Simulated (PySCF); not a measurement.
**C2H2O (ethenone): PBE/aug-cc-pVDZ**

What is the vertical ionisation energy of C2H2O (ethenone) at PBE/aug-cc-pVDZ? Input form: a Python script.

The calculation is run with PySCF 2.14.0.

1 further run of the same task is left out (set aside as unsound or not needed).

**Measured values to compare with.**

NIST CCCBDB quotes, for the gas: dipole moment 1.42 D.

The runs below are set against these values where they give the same quantity.

## 1. The molecule

C2H2O has 5 atoms, charge 0, and is taken as a singlet. SMILES: `C=C=O`. The coordinates come from a PBE0-D4/def2-TZVP relaxation.

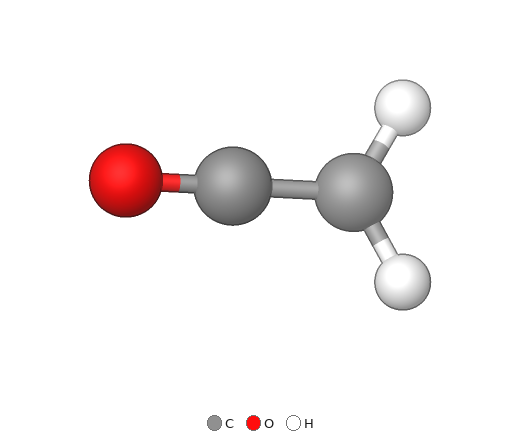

The structure, seen from a chosen angle (carbon grey, oxygen red, hydrogen white).

## 2. A single-point energy at PBE/aug-cc-pVDZ

Input file run.py:

```python
from pyscf import gto, dft

mol = gto.M(
    atom=[
    ('C', (-0.361800, 0.279000, -0.270700)),
    ('C', (0.535300, -0.429800, 0.362500)),
    ('O', (1.329000, -1.057000, 0.922700)),
    ('H', (-1.204100, -0.217300, -0.729100)),
    ('H', (-0.248500, 1.351400, -0.326800)),
],
    max_memory=1860,
    basis='aug-cc-pvdz',
    verbose=3,
    charge=0,
    spin=0,
)

mf = dft.RKS(mol)
mf.xc = 'pbe'
mf.grids.level = 5
mf.conv_tol = 1e-10
mf.kernel()
if not mf.converged:
    mf = mf.newton().run(mf.mo_coeff, mf.mo_occ)

e_tot = mf.e_tot
print('E(%s) = %.9f' % ('PBE', e_tot))
```

The run is started by

```bash
$ OMP_NUM_THREADS=1 python run.py
```

The log of the run:

```text
converged SCF energy = -152.44632958534
E(PBE) = -152.446329585
```

Wall time 9 s (1 thread of Arm Neoverse V2, shared host); peak memory 0.41 GiB.

## 3. The doublet cation, same level

Input file run.py:

```python
from pyscf import gto, dft

mol = gto.M(
    atom='''
C   -0.361800   0.279000  -0.270700
C    0.535300  -0.429800   0.362500
O    1.329000  -1.057000   0.922700
H   -1.204100  -0.217300  -0.729100
H   -0.248500   1.351400  -0.326800
''',
    charge=1,
    verbose=4,
    spin=1,
    basis='aug-cc-pvdz',
    max_memory=1860,
)

myscf = dft.UKS(mol)
myscf.xc = 'pbe'
myscf.grids.level = 5
myscf.conv_tol = 1e-10
myscf.kernel()
if not myscf.converged:
    myscf = myscf.newton().run(myscf.mo_coeff, myscf.mo_occ)

energy = myscf.e_tot
print('Final energy', energy)
```

The run is started by

```bash
$ OMP_NUM_THREADS=1 python run.py
```

The log of the run:

```text
PySCF version 2.14.0

[INPUT] num. atoms = 5
[INPUT] num. electrons = 21
[INPUT] charge = 1
[INPUT] spin (= nelec alpha-beta = 2S) = 1
[INPUT] symmetry False subgroup None
[INPUT] Mole.unit = angstrom
[INPUT] Symbol           X                Y                Z      unit          X                Y                Z       unit  Magmom
[INPUT]  1 C     -0.361800000000   0.279000000000  -0.270700000000 AA   -0.683702911868   0.527233588754  -0.511548861920 Bohr   0.0
[INPUT]  2 C      0.535300000000  -0.429800000000   0.362500000000 AA    1.011570394480  -0.812204288338   0.685025720155 Bohr   0.0
[INPUT]  3 O      1.329000000000  -1.057000000000   0.922700000000 AA    2.511446019547  -1.997440513665   1.743650295136 Bohr   0.0
[INPUT]  4 H     -1.204100000000  -0.217300000000  -0.729100000000 AA   -2.275419226589  -0.410637486868  -1.377799317420 Bohr   0.0
[INPUT]  5 H     -0.248500000000   1.351400000000  -0.326800000000 AA   -0.469596941954   2.553775884737  -0.617562497508 Bohr   0.0

nuclear repulsion = 58.7894940394175
number of shells = 34
number of NR pGTOs = 127
number of NR cGTOs = 87
basis = aug-cc-pvdz
ecp = {}

******** <class 'pyscf.dft.uks.UKS'> ********
method = UKS
initial guess = minao
damping factor = 0
level_shift factor = 0
DIIS = <class 'pyscf.scf.diis.CDIIS'>
diis_start_cycle = 1
diis_space = 8
diis_damp = 0
SCF conv_tol = 1e-10
SCF conv_tol_grad = None
SCF max_cycles = 50
direct_scf = True
direct_scf_tol = 1e-13
number electrons alpha = 11  beta = 10
XC library pyscf.dft.libxc version 7.0.0
    S. Lehtola, C. Steigemann, M. J.T. Oliveira, and M. A.L. Marques.,  SoftwareX 7, 1–5 (2018)
XC functionals = pbe
    J. P. Perdew, K. Burke, and M. Ernzerhof.,  Phys. Rev. Lett. 77, 3865 (1996)
    J. P. Perdew, K. Burke, and M. Ernzerhof.,  Phys. Rev. Lett. 78, 1396 (1997)
    J. P. Perdew, K. Burke, and M. Ernzerhof.,  Phys. Rev. Lett. 77, 3865 (1996)
    J. P. Perdew, K. Burke, and M. Ernzerhof.,  Phys. Rev. Lett. 78, 1396 (1997)
radial grids:
    Treutler-Ahlrichs [JCP 102, 346 (1995); DOI:10.1063/1.469408] (M4) radial grids

becke partition: Becke, JCP 88, 2547 (1988); DOI:10.1063/1.454033
pruning grids: <function nwchem_prune>
grids dens level: 5
symmetrized grids: False
atomic radii adjust function: <function treutler_atomic_radii_adjust>
small_rho_cutoff = 0
Set gradient conv threshold to 1e-05
tot grids = 176016
init E= -152.809824738871
[... the frontier-level lines of each cycle are left out ...]

cycle= 1 E= -152.007351824476  delta_E= 0.802  |g|= 0.428  |ddm|= 2.67
cycle= 2 E= -150.97395556981  delta_E= 1.03  |g|=  1.6  |ddm|= 1.59
cycle= 3 E= -152.081005944595  delta_E= -1.11  |g|= 0.122  |ddm|= 1.31
cycle= 4 E= -152.086796711206  delta_E= -0.00579  |g|= 0.0726  |ddm|= 0.187
cycle= 5 E= -152.089625348042  delta_E= -0.00283  |g|= 0.00804  |ddm|= 0.0711
cycle= 6 E= -152.089655370086  delta_E= -3e-05  |g|= 0.00338  |ddm|= 0.0104
cycle= 7 E= -152.08966292011  delta_E= -7.55e-06  |g|= 0.00102  |ddm|= 0.0056
cycle= 8 E= -152.089663757034  delta_E= -8.37e-07  |g|= 0.000172  |ddm|= 0.00191
cycle= 9 E= -152.089663799491  delta_E= -4.25e-08  |g|= 5.47e-05  |ddm|= 0.000475
cycle= 10 E= -152.089663802431  delta_E= -2.94e-09  |g|= 1.1e-05  |ddm|= 0.000122
cycle= 11 E= -152.089663802552  delta_E= -1.21e-10  |g|= 4.19e-06  |ddm|= 2.68e-05
cycle= 12 E= -152.089663802561  delta_E= -9.18e-12  |g|= 5.03e-07  |ddm|= 4.2e-06
Extra cycle  E= -152.089663802559  delta_E= 1.53e-12  |g|= 1.38e-06  |ddm|= 1.51e-06
converged SCF energy = -152.089663802559  <S^2> = 0.75441547  2S+1 = 2.0044106
Final energy -152.08966380255927
```

It took 18 s on 1 thread of Arm Neoverse V2, shared host; peak memory 0.43 GiB.

## 4. Outcome

At PBE/aug-cc-pVDZ:

| quantity | value |
| --- | --- |
| singlet C2H2O: total energy | -152.44633 Eh |
| singlet C2H2O: dipole moment | 1.37 D |
| singlet C2H2O: HOMO energy | -5.87 eV |
| singlet C2H2O: LUMO energy | -2.11 eV |
| singlet C2H2O: HOMO–LUMO gap | 3.76 eV |
| doublet cation: total energy | -152.08966 Eh |
| doublet cation: HOMO energy (highest over α and β) | -15.26 eV |
| doublet cation: LUMO energy (lowest over α and β) | -13.55 eV |
| doublet cation: ⟨S²⟩ | 0.754 |
| vertical ionisation energy (to the doublet cation) | 9.705 eV |

**Reading.** The vertical ionisation energy comes to 9.71 eV (936 kJ/mol). The negative HOMO energy of the first species, 5.87 eV, lies 3.84 eV below that difference. Mulliken charges (singlet C2H2O) run from -0.35 on H4 to +0.65 on C1; in a basis this large or diffuse they mean little. At PBE/aug-cc-pVDZ: Experiment gives 1.42 D for the dipole moment (NIST CCCBDB), so the computed value is 0.05 D (3 %) too low.
